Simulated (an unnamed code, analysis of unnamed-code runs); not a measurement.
# Charge state 0 of V_Na in Na2MoO4 (Fd-3m), part 2 of 2

Aim: the structure, spin and electronic states of V_Na in Na2MoO4 (Fd-3m) with charge 0. The model is a cell of 56 host atoms with 1 Na taken out.

unnamed code; plane-wave PAW DFT, PBEsol; relaxation and single points of a defect supercell.

So far: The starting structure; Relaxing the atoms, PBEsol.

**3. Single point**

Level of this step: plane-wave PAW DFT, PBEsol; single point of a neutral defect supercell on the structure relaxed with PBEsol; PAW set soft_1 (unnamed code).

This run also reports how far each state near the gap is spread, and the spin density at the nuclei.

The input, q0_M1.point/input.yaml:

```yaml
crystal:
  checkpoint: "../q0_M1.relax_smeared.run"
  host: checkpoint
basis:
  ecutwfc: 420
  xc_grid: 2
hamiltonian:
  xc: pbesol
  pseudopotentials: { kind: paw, paw: { folder: soft_1 }, xc_functional: pbe }
kpoints:
  mp_grid: { grid: [1, 1, 1] }
magnetization:
  spin_polarized: true
  initial_magnetization: 1
  spin_locking: { lock_magnetization: hard }
scf:
  occupations: { method: fermi_dirac, width: 0.01 }
  max_iter: 100
output:
  forces: true
  eigenvalues: true
  charged_corrections:
    epsilon: 2.94
    static_epsilon: 6.43
    defect_position: [0.375, 0.625, 0.875]
  eigenstates: { localisation: true }
  populations: true
  efg: {}
  band_densities: [{ bands: [v1, v1] }, { bands: [c1, c1] }]
  write_density: true
  write_potential: true
  volumetric_format: npy
checkpoint:
  read: "../q0_M1.relax_smeared.run"
  write: "../q0_M1.point.run"
  compress: false
  write_wavefunctions: false
  write_every: 100000
```

On the command line:

```
> dft run input.yaml --threads 4 --pin off --max-ram 7536MiB --backend cpu --events-out ev --progress --plain --runs-dir out
```

Numbers of over 12 decimals in the logs are rounded to 6 here.

What it wrote:

```text
[...]
crystal.checkpoint: the structure is that of <dir>, a `relax` run, at its step 6: its result, under pbesol at a charge of 0 e; 55 atoms read, 0 with a starting moment; crystal.structure_sha256 for this input is
Mo: output.efg is read without spin–orbit coupling, which moves field gradients at and beside such atoms by some per cent and up to a factor of two; PAW files take it under magnetization.noncollinear and magnetization.spin_orbit
[...]
Crystal: 55 atoms, lattice volume = 750.087 Å³
Basis set: ecut = 420 eV, 14771 PW (Γ), exchange–correlation on 128×128×128 points (8 copies of the dense FFT grid, shifted against one another)
Bands: 275, of which v1, the nominal top of the filled ones, is band 220 counted from 1 (219 counted from 0)
Symmetry: 1 space group operations
[...]
k-points: 1
[...]
Starting moments: Σ|m| = 1 μB on 55 of 55 sites; this step starts from the density that it was given
[...]
SCF iter   1: F=—  HF=-79294.908313 eV  |F-HF|=—  |Δ(HF+E_count)|=         —  Δρ=8.84e-7 (↑4.13e-7 ↓8.84e-7)  dr2=1.33e-8  dr2_m=1.02e-9  M=1.000 μB ∫|m|=1.246 μB  β_m=0.30  ethr=9.55e-12  ⟨swp⟩=4.0  Hψ=1362  notcnv=0
[...]
SCF iter   2: F=-79294.908313 eV  HF=-79294.908313 eV  |F-HF|=3.07e-9  |Δ(HF+E_count)|=  1.02e-10  Δρ=6.37e-7 (↑3.41e-7 ↓6.37e-7)  dr2=7.37e-9  dr2_m=3.25e-10  M=1.000 μB ∫|m|=1.246 μB  ethr=3.02e-12  ⟨swp⟩=6.0  Hψ=2323  notcnv=0
SCF 1 converged in 2 iterations: F = -79294.908313 eV  dr2 = 7.37e-9
[...]
SCF converged after 2 iterations
Magnetization: 1.0000 μB (220.0000 up, 219.0000 down)
Absolute magnetization: 1.2458 μB (∫|ρ↑−ρ↓|, with the PAW one-centre terms)
[...]
Per-site moments (μB) at R_I (Å): [(-3.939218186533324e-5, 0.981612), (-2.870358202155843e-5, 0.962712), (-3.916699840105593e-5, 0.981594), [... 52 left out ...]
Free energy (F): -79294.908313 eV
[...]
Internal energy: -79294.891383 eV  (E = F + TS)
E sigma→0 (E₀):  -79294.899848 eV
Entropy (-TS):   -0.016930 eV (-0.308 meV/atom)
Fermi energy:    3.886352 (↑ 6.076004, ↓ 3.886352) eV
[...]
--- Forces (eV/Å), atoms counted from 1 ---
  atom   1  Na    -0.00044454    -0.00004517    -0.00011738
  atom   2  Na    -0.00015714     0.00064658     0.00034891
  [... 3 atoms left out ...]
  atom   6  Na    -0.00163972     0.00175124    -0.00124264
  atom   7  Na     0.00085900    -0.00172605     0.00129311
  [... 1 atom left out ...]
  atom   9  Na     0.00151562     0.00003230     0.00104572
  [... 14 atoms left out ...]
  atom  24  O      0.00291083     0.00199860     0.00300704
  [... 4 atoms left out ...]
  atom  29  O     -0.00060167     0.00049486     0.00202973
  [... 3 atoms left out ...]
  atom  33  O      0.00045740    -0.00050663    -0.00060902
  [... 9 atoms left out ...]
  atom  43  O     -0.00225835    -0.00027686     0.00037081
  [... 5 atoms left out ...]
  atom  49  O     -0.00145575    -0.00273133    -0.00189361
  [... 3 atoms left out ...]
  atom  53  O     -0.00137293     0.00263900     0.00008334
  [... 2 atoms left out ...]
  max |Σ_I F_I| component: 1.36e-5 eV/Å
--- PAW observables at the nuclei: V_zz in 10²¹ V/m², potentials from the cell's mean, atoms counted from 1 ---
  [... 2 lines on atoms farther from the defect left out ...]
  atom   2  Na V_zz =    +1.009360   η = 0.2036   by run symmetry: allowed
            electrostatic potential = -978.671814 V   contact ρ = 5895.007520 e/Å³   contact ρ_s (e/Å³): all electrons -0.007431, valence -0.007307
  [... 6 lines on atoms farther from the defect left out ...]
  atom   6  Na V_zz =    +1.008816   η = 0.2053   by run symmetry: allowed
[...]
atom   7  Na V_zz =    +1.008187   η = 0.2030   by run symmetry: allowed
[...]
atom   9  Na V_zz =    +1.008948   η = 0.2047   by run symmetry: allowed
[...]
atom  24  O  V_zz =    -1.352844   η = 0.4643   by run symmetry: allowed
[...]
atom  29  O  V_zz =    -1.349240   η = 0.4714   by run symmetry: allowed
[...]
atom  33  O  V_zz =    -1.356544   η = 0.4603   by run symmetry: allowed
[...]
atom  43  O  V_zz =    -1.344672   η = 0.4791   by run symmetry: allowed
[...]
atom  49  O  V_zz =    -1.348894   η = 0.4718   by run symmetry: allowed
[...]
atom  53  O  V_zz =    -1.355568   η = 0.4621   by run symmetry: allowed
[...]
--- Band table (eV) ---
[...]
--- Löwdin populations: 55 sites ---
  site symbol       q [e]    m [muB]
     0     Na      8.2608    -0.0008
     1     Na      8.2564    -0.0008
  [... 3 atoms left out ...]
     5     Na      8.2565    -0.0008
     6     Na      8.2564    -0.0008
  [... 1 atom left out ...]
     8     Na      8.2565    -0.0008
  [... 14 atoms left out ...]
    23      O      6.6188     0.0491
  [... 4 atoms left out ...]
    28      O      6.6189     0.0490
  [... 3 atoms left out ...]
    32      O      6.6189     0.0494
  [... 9 atoms left out ...]
    42      O      6.6190     0.0487
  [... 5 atoms left out ...]
    48      O      6.6189     0.0488
  [... 3 atoms left out ...]
    52      O      6.6189     0.0494
  [... 2 atoms left out ...]
  spilling = 0.004707 (of n_electrons = 439.000000)
--- Band densities, each state counted as filled ---
  window                                       electrons  max residual (eV)  cut levels
  bands: [v1, v1]                    1.000000 + 1.000000             8.4e-9           1
  bands: [c1, c1]                    1.000000 + 1.000000             1.1e-5           2
```

Wall time 15 s (4 threads of Arm Neoverse V1, shared host); peak memory 1.3 GiB; 57 s of CPU time.

States next to the filling edge at the first k-point, on the run's own zero (eigenstates.tsv). The participation number counts the atoms that a state is spread over, of 55; bands count from 0.

```csv
spin,band,energy (eV),occupation,participation,largest share on,share
down,214,3.815,1.00,21.2,O37,0.11
down,215,3.815,1.00,21.2,O37,0.11
down,216,3.851,0.97,16.8,O29,0.09
down,217,3.854,0.96,24.7,O48,0.05
down,218,3.885,0.54,24.3,O36,0.07
down,219,3.885,0.53,24.3,O38,0.07
down,220,8.345,0.00,17.8,Mo16,0.13
down,221,8.345,0.00,17.8,Mo16,0.13
down,222,8.393,0.00,17.5,Mo21,0.12
down,223,8.393,0.00,17.5,Mo18,0.13
down,224,8.421,0.00,15.6,Mo16,0.14
up,214,3.756,1.00,23.6,O44,0.09
up,215,3.756,1.00,23.6,O36,0.07
up,216,3.763,1.00,20.3,O49,0.08
up,217,3.801,1.00,26.2,O46,0.07
up,218,3.801,1.00,26.2,O37,0.07
up,219,3.821,1.00,24.7,O27,0.05
up,220,8.335,0.00,17.8,Mo16,0.12
up,221,8.335,0.00,17.8,Mo16,0.12
up,222,8.382,0.00,17.3,Mo21,0.12
up,223,8.382,0.00,17.3,Mo18,0.13
up,224,8.405,0.00,17.8,Mo21,0.09
```

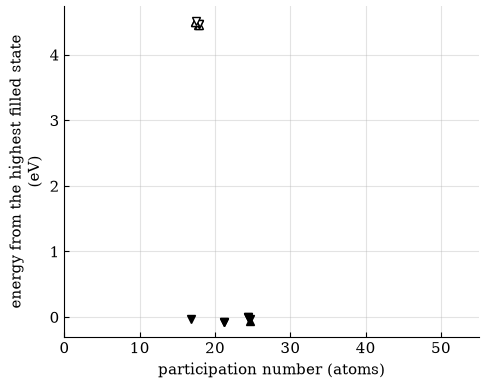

States next to the filling edge at the first k-point: energy against spread. Filled marks are occupied, open marks empty; triangles up and down are the spins.

Valence electrons by atom (Löwdin), nearest atoms first, with the excess over far atoms of the same element, which can also hold differences between inequivalent host sites (the log counts sites from 0):

| atom | distance from the centre (Å) | electrons | excess |
| --- | --- | --- | --- |
| O33 | 2.51 | 6.619 | -0.071 |
| O24 | 2.51 | 6.619 | -0.071 |
| O53 | 2.51 | 6.619 | -0.071 |
| O49 | 2.51 | 6.619 | -0.071 |
| O29 | 2.51 | 6.619 | -0.071 |
| O43 | 2.51 | 6.619 | -0.071 |
| Na2 | 3.08 | 8.256 | -0.006 |
| Na6 | 3.08 | 8.256 | -0.006 |

The largest moments in the atoms' spheres: O44 0.04, O36 0.04, O38 0.04, O39 0.04, O45 0.04, O47 0.04 μB.

Isotropic hyperfine couplings from the contact spin densities (Fermi contact term with core polarisation, no dipolar part), the largest:

| atom | isotope | distance from the centre (Å) | contact spin density (e/Å³) | A (MHz) |
| --- | --- | --- | --- | --- |
| Mo20 | 95Mo | 3.85 | -0.0761 | 3.3 |
| Mo17 | 95Mo | 3.85 | -0.0761 | 3.3 |
| Mo21 | 95Mo | 3.85 | -0.0761 | 3.3 |
| Mo19 | 95Mo | 3.85 | -0.0761 | 3.3 |
| Mo18 | 95Mo | 3.85 | -0.0760 | 3.3 |
| Mo23 | 95Mo | 3.86 | -0.0759 | 3.3 |
| Mo22 | 95Mo | 5.90 | -0.0480 | 2.1 |
| Mo16 | 95Mo | 5.90 | -0.0480 | 2.1 |
| Na2 | 23Na | 3.08 | -0.00743 | -1.3 |
| Na9 | 23Na | 3.08 | -0.00743 | -1.3 |

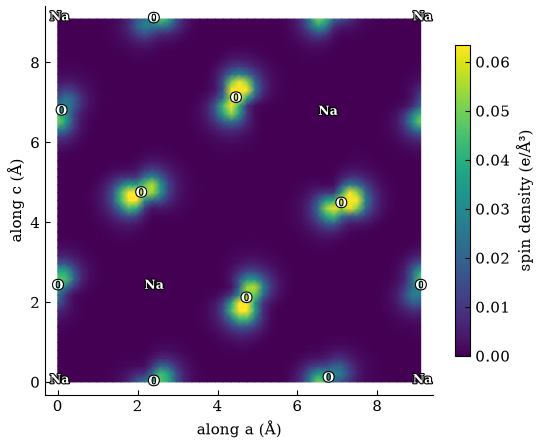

Spin density in the ac plane at fractional y = 0.625, through the centre, with atoms of Na and O within 0.45 Å of it.

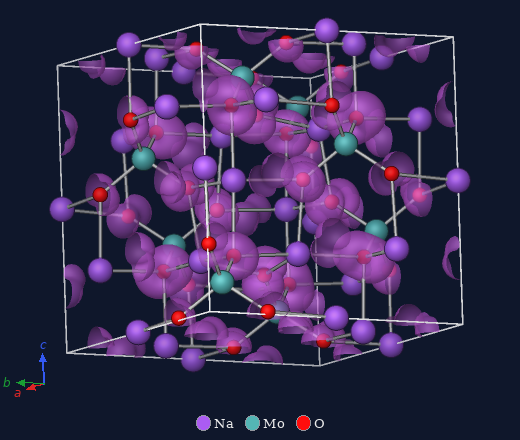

Surface of spin density = 0.0051 e/Å³, which holds about 70 % of the integral of its size.

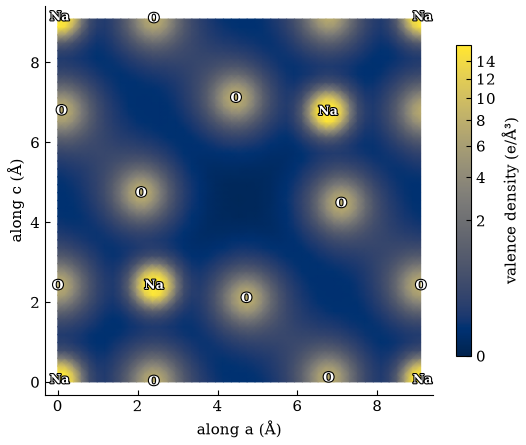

Valence density in the ac plane at fractional y = 0.625, through the centre, with atoms of Na and O within 0.45 Å of it. It is the smooth field of the valence electrons, not physical close to the nuclei. The colour scale is stretched toward low values.

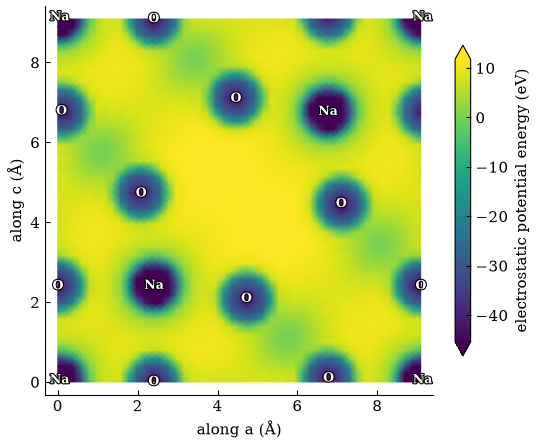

Electrostatic potential energy in the ac plane at fractional y = 0.625, through the centre, with atoms of Na and O within 0.45 Å of it. With pseudopotentials it is smooth inside the atoms' cores, unlike the true potential.

From the caveats of place-levels on the PBEsol run of this state at the zone centre alone, each cut to its opening words:

- charge 0 (1 μB): its only k-point is the zone centre, where a defect's energies can be off by tenths of an eV or more
- charge 0 (1 μB): flagged: stability check not made

**4. Summary of results**

| Quantity | Value |
| --- | --- |
| charge | 0 |
| total moment | 1.00 μB, locked in the input |
| energy gained in the first finished relaxation of this state as set up | 1.46 eV, from the randomly displaced start |
| largest displacement from the ideal sites | 0.14 Å |
| atoms nearest to the centre | O 2.51, O 2.51, O 2.51, O 2.51, O 2.51, O 2.51 Å |
| states at the filling edge | filled in part |
| largest moment in an atom's sphere | 0.04 μB on O44; 5 others come within a tenth of that |

**Reading.** At charge 0 the cell relaxes by 1.46 eV from its start (a figure that depends in part on that start) in its first finished relaxation; after the last one (PBEsol) atoms stand up to 0.14 Å from the ideal sites. place-levels (PBEsol) holds charge 0 at 1 μB, and puts (0/−1) at 0.28 eV above the valence top, with a gap of 4.45 eV. The energy fell by 1.456 eV from the randomly displaced start; against the sites as typed, Na4 ends farthest off, by 0.14 Å, once the mean shift is taken out. Under PBEsol at the zone centre alone, some levels at the filling edge are filled in part, under a smearing of 0.01 eV. Keep in mind: sampling at the zone centre alone can move energies of charged and open-shell states by tenths of an eV or more in cells of this size; PBEsol makes the gap too small and tends to spread out bound carriers.

[Logs are printed without paths, hosts, clocks, repeated set-up lines and the standing remarks that a program may print on its own settings, such as how far it seeks lower states.]

[Hosts, paths, dates, database ids (printed as entryN), source tags and the programs' standing remarks are cut or masked in the printed files.]

[A defect's name tells the site on which it was built; relaxed atoms can leave that site.]

[For some hosts the program warned that the k-mesh of the response run may be too coarse for force constants and the static dielectric constant; such warnings are not shown here.]
